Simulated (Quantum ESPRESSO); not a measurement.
# Which axis? Three views of ZnCu₂SnSe₄

ZnCu₂SnSe₄ in the tetragonal space group I4̄2m, with a = 5.673 Å and c = 11.371 Å. Cell and atoms were relaxed with PBE with D3(BJ) dispersion in Quantum ESPRESSO.

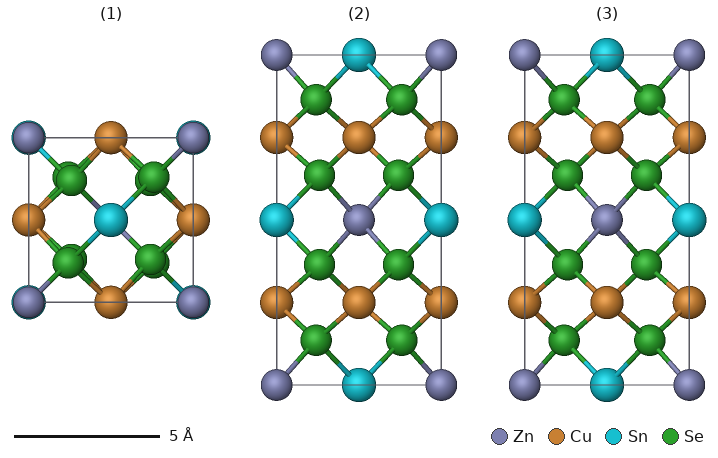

**Which panel looks down c?** Panel (1). Down c the outline of a tetragonal cell is a square, 5.67 Å on a side. The other two show rectangles of 5.67 by 11.37 Å.

Atoms that lie behind one another merge in such a view: the 31 balls drawn show at 23 places down a, 23 places down b and 17 places down c.

Cost of the run (Quantum ESPRESSO's pw.x, cell relaxation, PBE+D3(BJ), ZnCu2SnSe4, 8 atoms, k-mesh 6×6×6, cutoff 612.3 eV): 16 min of wall time on 4 MPI ranks of Arm Neoverse V2, shared host.

[This study's Quantum ESPRESSO runs used version 7.5.]
